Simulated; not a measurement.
# CH₉BOSi₂: single points with varied inputs

Aim: run CH₉BOSi₂ under a spread of inputs, and see what each costs and gives.

Computed with an electronic-structure code, Gaussian basis. Level: the settings change from run to run.

**1. The geometry**

The structure was relaxed beforehand with PBE0-D4 in a triple-zeta def2 set.

SMILES `BCO[SiH2][SiH3]`, 14 atoms, charge 0, spin multiplicity 1.

Atoms are counted from 1 here; the program's logs count them from 0.

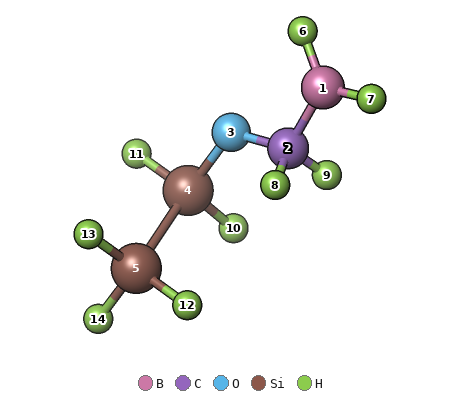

The geometry (boron pink, carbon purple, oxygen blue, silicon brown, hydrogen green); atoms are numbered from 1 in the order of the file.

As a file:

```xyz
14

B    -1.56516    1.99919    1.28364
C    -1.05944    0.85651    0.37064
O    -0.37437   -0.18852    1.03309
Si    0.22519   -1.49569    0.22673
Si    1.91015   -0.91136   -1.30419
H    -1.38237    1.99626    2.46322
H    -2.15336    2.90216    0.76258
H    -0.42842    1.31644   -0.41328
H    -1.92878    0.46770   -0.19189
H    -0.86938   -2.18900   -0.51833
H     0.76150   -2.40933    1.26610
H     1.39351    0.01967   -2.34609
H     3.05483   -0.25272   -0.61839
H     2.40320   -2.14052   -1.98501
```

**2. B2PLYP/6-31++G****

This run has charge +1, multiplicity 2.

in.yaml

```yaml
crystal:
  periodic: [false, false, false]
  atoms:
    - {symbol: B, position_ang: [-1.565160, 1.999192, 1.283638]}
    - {symbol: C, position_ang: [-1.059444, 0.856508, 0.370643]}
    - {symbol: O, position_ang: [-0.374369, -0.188523, 1.033085]}
    - {symbol: Si, position_ang: [0.225192, -1.495688, 0.226726]}
    - {symbol: Si, position_ang: [1.910147, -0.911364, -1.304192]}
    - {symbol: H, position_ang: [-1.382366, 1.996264, 2.463219]}
    - {symbol: H, position_ang: [-2.153364, 2.902162, 0.762579]}
    - {symbol: H, position_ang: [-0.428420, 1.316441, -0.413284]}
    - {symbol: H, position_ang: [-1.928776, 0.467704, -0.191890]}
    - {symbol: H, position_ang: [-0.869380, -2.189000, -0.518334]}
    - {symbol: H, position_ang: [0.761501, -2.409326, 1.266097]}
    - {symbol: H, position_ang: [1.393508, 0.019669, -2.346092]}
    - {symbol: H, position_ang: [3.054832, -0.252721, -0.618386]}
    - {symbol: H, position_ang: [2.403199, -2.140518, -1.985009]}
basis:
  gaussian: {orbitals: "6-31++G**"}
total_charge: 1
magnetization: {spin_polarized: true, initial_magnetization: 1}
hamiltonian: {xc: {name: B2PLYP}}
output: {forces: true}
```

Command:

```sh
$ dft run in.yaml --threads 4 --pin off --events-out ev --progress --plain --max-ram 10444MiB
```

The log of the run, shortened:

```text
Functional definition: B2PLYP
  name "B2PLYP"
  cite "Grimme, J. Chem. Phys. 124, 034108 (2006) doi:10.1063/1.2148954"
  cite "Becke, Phys. Rev. A 38, 3098 (1988) doi:10.1103/PhysRevA.38.3098"
  cite "Lee, Yang & Parr, Phys. Rev. B 37, 785 (1988) doi:10.1103/PhysRevB.37.785"
[...]
1390 factors; integrals over basis functions are off by at most 1.4e-3 eV
[...]
mean field -19635.10271735 eV, -721.5767157119 hartree, gradient 2.2e-6 eV, S^2 0.767373; 6 other end points of the search recorded, 0 dependent functions left out
13 core orbitals not correlated: weight in the atoms' cores, before any rotation towards them, 1.000 or more for the frozen orbitals, at most 0.000 for the correlated occupied ones
reference -19635.10298195 eV, -721.5767254359 hartree; 15, 14 occupied and 129, 130 virtual orbitals, 1390 factors
second order -20.01456806 eV of doubles, -0.00000000 eV of singles
[...]
Total energy: -19640.50691533 eV, -721.7753163245 hartree
Atom 0 at    -1.565160     1.999192     1.283638 Å, force    -0.266761     0.757294     0.705042 eV/Å
Atom 1 at    -1.059444     0.856508     0.370643 Å, force    -1.108508     0.805960    -0.819662 eV/Å
Atom 2 at    -0.374369    -0.188523     1.033085 Å, force     1.133844    -0.116375    -0.405843 eV/Å
Atom 3 at     0.225192    -1.495688     0.226726 Å, force    -1.613639    -1.924795     1.863586 eV/Å
Atom 4 at     1.910147    -0.911364    -1.304192 Å, force     2.273888     0.862359    -1.973767 eV/Å
Atom 5 at    -1.382366     1.996264     2.463219 Å, force    -0.008377    -0.068079    -0.226928 eV/Å
Atom 6 at    -2.153364     2.902162     0.762579 Å, force     0.142723    -0.262607     0.022841 eV/Å
Atom 7 at    -0.428420     1.316441    -0.413284 Å, force     0.105701    -0.095430     0.192938 eV/Å
Atom 8 at    -1.928776     0.467704    -0.191890 Å, force     0.175175    -0.148560     0.043062 eV/Å
Atom 9 at    -0.869380    -2.189000    -0.518334 Å, force     0.290326     0.370070    -0.420517 eV/Å
Atom 10 at     0.761501    -2.409326     1.266097 Å, force     0.309333     0.271119    -0.263114 eV/Å
Atom 11 at     1.393508     0.019669    -2.346092 Å, force    -0.475766    -0.137284     0.440331 eV/Å
Atom 12 at     3.054832    -0.252721    -0.618386 Å, force    -0.468745    -0.162948     0.381070 eV/Å
Atom 13 at     2.403199    -2.140518    -1.985009 Å, force    -0.489194    -0.150723     0.460961 eV/Å
Dipole moment:     0.188026    -0.276792    -0.481132 e Å
```

Run time: 24 s. Hardware: 4 threads of Arm Neoverse V2, shared host; peak memory 0.92 GiB.

Largest force 3.132 eV/Å, ⟨S²⟩ 0.767.

**3. PBE0-DH/def2-SVPD**

Edit in.yaml of step 2 so:

```diff
@@ -18,6 +18,4 @@
 basis:
-  gaussian: {orbitals: "6-31++G**"}
-total_charge: 1
-magnetization: {spin_polarized: true, initial_magnetization: 1}
-hamiltonian: {xc: {name: B2PLYP}}
+  gaussian: {orbitals: def2-SVPD}
+hamiltonian: {xc: {name: PBE0-DH}}
 output: {forces: true}
```

The command is unchanged.

The log of the run, shortened:

```text
Functional definition: PBE0-DH
  name "PBE0-DH"
  cite "Brémond & Adamo, J. Chem. Phys. 135, 024106 (2011) doi:10.1063/1.3604569"
  cite "Perdew, Burke & Ernzerhof, Phys. Rev. Lett. 77, 3865 (1996) doi:10.1103/PhysRevLett.77.3865"
[...]
1794 factors; integrals over basis functions are off by at most 1.1e-3 eV
[...]
mean field -19638.85008225 eV, -721.7144288320 hartree, gradient 1.9e-6 eV, S^2 0.000000; 0 other end points of the search recorded, 0 dependent functions left out
13 core orbitals not correlated: weight in the atoms' cores, before any rotation towards them, 1.000 or more for the frozen orbitals, at most 0.000 for the correlated occupied ones
reference -19638.85011107 eV, -721.7144298910 hartree; 15, 15 occupied and 155, 155 virtual orbitals, 1794 factors
second order -21.64708204 eV of doubles, -0.00000000 eV of singles
[...]
Atom 4 at     1.910147    -0.911364    -1.304192 Å, force     0.023284     0.013891    -0.017949 eV/Å
Atom 5 at    -1.382366     1.996264     2.463219 Å, force     0.021200    -0.002260     0.136973 eV/Å
Atom 6 at    -2.153364     2.902162     0.762579 Å, force    -0.072157     0.108527    -0.061610 eV/Å
Atom 7 at    -0.428420     1.316441    -0.413284 Å, force     0.048828     0.032409    -0.037714 eV/Å
Atom 8 at    -1.928776     0.467704    -0.191890 Å, force    -0.059466    -0.030662    -0.021756 eV/Å
Atom 9 at    -0.869380    -2.189000    -0.518334 Å, force    -0.015971     0.006414    -0.007113 eV/Å
Atom 10 at     0.761501    -2.409326     1.266097 Å, force     0.013166    -0.015121     0.005087 eV/Å
Atom 11 at     1.393508     0.019669    -2.346092 Å, force    -0.012398     0.013606    -0.016758 eV/Å
Atom 12 at     3.054832    -0.252721    -0.618386 Å, force     0.011252     0.007931     0.017891 eV/Å
Atom 13 at     2.403199    -2.140518    -1.985009 Å, force     0.000981    -0.018417    -0.008054 eV/Å
Dipole moment:    -0.085440     0.050486    -0.208959 e Å
```

It took 12 s on 4 threads of Arm Neoverse V2, shared host; peak memory 0.68 GiB.

Largest force 0.879 eV/Å, dipole 1.11 D.

**4. revPBE0/def2-TZVPP**

Set apart from the defaults: coordinates scaled by 0.96, density fitting with def2-universal-jkfit, finite nuclei, D3(BJ) with three-body dispersion.

in.yaml

```yaml
crystal:
  periodic: [false, false, false]
  atoms:
    - {symbol: B, position_ang: [-1.502554, 1.919224, 1.232292]}
    - {symbol: C, position_ang: [-1.017067, 0.822248, 0.355817]}
    - {symbol: O, position_ang: [-0.359394, -0.180982, 0.991761]}
    - {symbol: Si, position_ang: [0.216184, -1.435861, 0.217657]}
    - {symbol: Si, position_ang: [1.833741, -0.874909, -1.252025]}
    - {symbol: H, position_ang: [-1.327071, 1.916413, 2.364691]}
    - {symbol: H, position_ang: [-2.067229, 2.786076, 0.732076]}
    - {symbol: H, position_ang: [-0.411283, 1.263783, -0.396752]}
    - {symbol: H, position_ang: [-1.851625, 0.448996, -0.184214]}
    - {symbol: H, position_ang: [-0.834605, -2.101440, -0.497601]}
    - {symbol: H, position_ang: [0.731041, -2.312953, 1.215453]}
    - {symbol: H, position_ang: [1.337768, 0.018883, -2.252249]}
    - {symbol: H, position_ang: [2.932639, -0.242612, -0.593650]}
    - {symbol: H, position_ang: [2.307071, -2.054897, -1.905608]}
basis:
  gaussian: {orbitals: def2-TZVPP, fitting: {mean_field: def2-universal-jkfit}, nuclear_model: gaussian}
hamiltonian: {xc: {name: revPBE0}, dispersion: d3bjatm}
```

The command is unchanged.

The log of the run:

```text
Functional definition: revPBE0
  name "revPBE0"
  cite "Zhang & Yang, Phys. Rev. Lett. 80, 890 (1998) doi:10.1103/PhysRevLett.80.890"
  cite "Adamo & Barone, J. Chem. Phys. 110, 6158 (1999) doi:10.1063/1.478522"
  cite "Perdew, Burke & Ernzerhof, Phys. Rev. Lett. 77, 3865 (1996) doi:10.1103/PhysRevLett.77.3865"
  parameter a = 0.25
  parameter kappa = 1.245
  parameter beta = 0.06672455060314922
  exchange = (1 - a)*pbe_x(kappa = kappa, mu = beta*pi^2/3) + a*exact_x
  correlation = pbe_c(beta = beta)
645 factors; integrals over basis functions are off by at most 1.0e0 eV
mean field evaluation 1: about -19653.1924 eV, gradient 5.2e1 eV
mean field evaluation 2: about -19648.0222 eV, gradient 7.5e1 eV
mean field evaluation 4: about -19658.6538 eV, gradient 3.6e0 eV
mean field evaluation 8: about -19658.6790 eV, gradient 2.9e-2 eV
mean field -19658.67899092 eV, -722.4431277852 hartree, gradient 2.4e-5 eV, S^2 0.000000; 0 other end points of the search recorded, 0 dependent functions left out
reference -19658.67904384 eV, -722.4431297298 hartree; 28, 28 occupied and 275, 275 virtual orbitals, 645 factors
Total energy: -19659.34539365 eV, -722.4676176338 hartree
```

It took 3.1 s on 4 threads of Arm Neoverse V2, shared host; peak memory 0.5 GiB.

**5. PBE0/def2-TZVP**

This run has unrestricted orbitals, density fitting with cc-pVTZ-jkfit.

in.yaml

```yaml
crystal:
  periodic: [false, false, false]
  atoms:
    - {symbol: B, position_ang: [-1.565160, 1.999192, 1.283638]}
    - {symbol: C, position_ang: [-1.059444, 0.856508, 0.370643]}
    - {symbol: O, position_ang: [-0.374369, -0.188523, 1.033085]}
    - {symbol: Si, position_ang: [0.225192, -1.495688, 0.226726]}
    - {symbol: Si, position_ang: [1.910147, -0.911364, -1.304192]}
    - {symbol: H, position_ang: [-1.382366, 1.996264, 2.463219]}
    - {symbol: H, position_ang: [-2.153364, 2.902162, 0.762579]}
    - {symbol: H, position_ang: [-0.428420, 1.316441, -0.413284]}
    - {symbol: H, position_ang: [-1.928776, 0.467704, -0.191890]}
    - {symbol: H, position_ang: [-0.869380, -2.189000, -0.518334]}
    - {symbol: H, position_ang: [0.761501, -2.409326, 1.266097]}
    - {symbol: H, position_ang: [1.393508, 0.019669, -2.346092]}
    - {symbol: H, position_ang: [3.054832, -0.252721, -0.618386]}
    - {symbol: H, position_ang: [2.403199, -2.140518, -1.985009]}
basis:
  gaussian: {orbitals: def2-TZVP, fitting: {mean_field: cc-pVTZ-jkfit}}
magnetization: {spin_polarized: true, initial_magnetization: 0}
hamiltonian: {xc: {name: PBE0}}
output: {forces: true}
```

Launched as before.

The log of the run, shortened:

```text
Functional definition: PBE0
  name "PBE0"
  cite "Adamo & Barone, J. Chem. Phys. 110, 6158 (1999) doi:10.1063/1.478522"
  cite "Perdew, Burke & Ernzerhof, Phys. Rev. Lett. 77, 3865 (1996) doi:10.1103/PhysRevLett.77.3865"
  parent pbe
[...]
749 factors; integrals over basis functions are off by at most 6.9e-1 eV
[...]
mean field -19652.59260803 eV, -722.2194573396 hartree, gradient 4.9e-5 eV, S^2 0.000000; 0 other end points of the search recorded, 0 dependent functions left out
[...]
reference -19652.59265183 eV, -722.2194589488 hartree; 28, 28 occupied and 193, 193 virtual orbitals, 749 factors
Total energy: -19652.59265183 eV, -722.2194589488 hartree
Atom 0 at    -1.565160     1.999192     1.283638 Å, force    -0.006946     0.011673     0.006524 eV/Å
Atom 1 at    -1.059444     0.856508     0.370643 Å, force    -0.004611     0.002948     0.001194 eV/Å
[...]
Atom 4 at     1.910147    -0.911364    -1.304192 Å, force     0.016685    -0.007782    -0.013501 eV/Å
Atom 5 at    -1.382366     1.996264     2.463219 Å, force    -0.001891     0.003046     0.000641 eV/Å
Atom 6 at    -2.153364     2.902162     0.762579 Å, force    -0.001376     0.000864    -0.000948 eV/Å
Atom 7 at    -0.428420     1.316441    -0.413284 Å, force    -0.003344     0.003343     0.003516 eV/Å
Atom 8 at    -1.928776     0.467704    -0.191890 Å, force    -0.002605     0.001961     0.001125 eV/Å
Atom 9 at    -0.869380    -2.189000    -0.518334 Å, force    -0.001212    -0.003778     0.000513 eV/Å
Atom 10 at     0.761501    -2.409326     1.266097 Å, force    -0.000637    -0.003588     0.001863 eV/Å
Atom 11 at     1.393508     0.019669    -2.346092 Å, force     0.004115     0.000367    -0.004037 eV/Å
Atom 12 at     3.054832    -0.252721    -0.618386 Å, force     0.004196     0.000064    -0.001831 eV/Å
Atom 13 at     2.403199    -2.140518    -1.985009 Å, force     0.002223     0.000806    -0.002631 eV/Å
Dipole moment:    -0.087541     0.049402    -0.191587 e Å
```

Wall time 4.4 s (4 threads of Arm Neoverse V2, shared host); peak memory 0.52 GiB.

Largest force 0.023 eV/Å, dipole 1.04 D, ⟨S²⟩ 0.000.

(Part 1 of 2 ends here.)
